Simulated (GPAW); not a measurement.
# Optical response of BAs

BAs, cubic, space group F4̄3m (No. 216), a = 4.777 Å. GPAW computed the response with LDA, in the random-phase approximation with local fields, on a mesh of 16 × 16 × 16 k-points, with Lorentzian lines of 0.20 eV full width, widened afterwards by a Gaussian of 0.43 eV to dampen the ripples of the k-mesh.

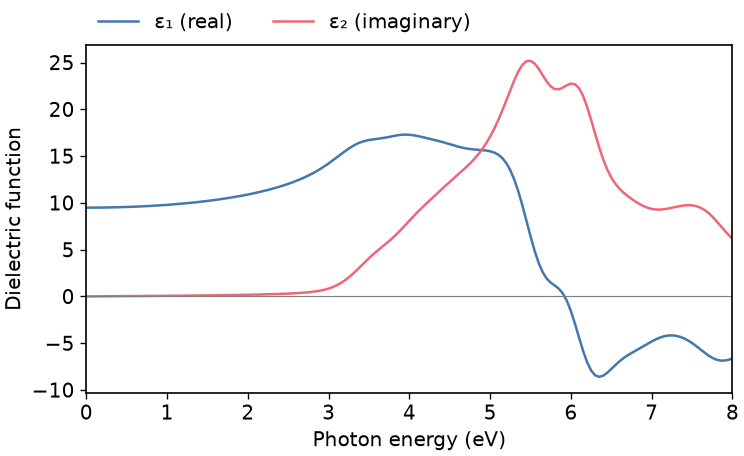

With the ions held still, the dielectric constant at zero frequency is 9.47; its root, 3.08, is the refractive index between the lattice vibrations and the gap. ε₂ is largest at 5.5 eV, where it reaches 25.2. ε₁ turns negative at 5.9 eV. The smallest vertical gap on the mesh is 3.27 eV.

Weak waves in the curves can still stem from the k-mesh. The attraction between electron and hole is left out; it would move strength to lower energies. The smallest gap of all, 1.15 eV on the mesh, is indirect; the weak absorption that sets in there needs phonons and is missing here. LDA as a rule gives too small gaps, so direct absorption probably starts at a higher energy in the real crystal.

Measured cost of this study's runs, whether or not they are used above (GPAW, LDA, BAs, 2 atoms, cutoff 450 eV), all on 1 thread of Intel Xeon at 2.80GHz (Skylake/Cascade Lake), shared host:

| run | k-mesh | local-field cutoff | wall time |
| --- | --- | --- | --- |
| SCF | 8×8×8 | – | 10 s |
| states at fixed density | 16×16×16 | – | 71 s |
| dielectric function | 16×16×16 | 60 eV | 15 s |

Each time is that of one step. Some steps read the files of earlier runs, which need not all be listed here.
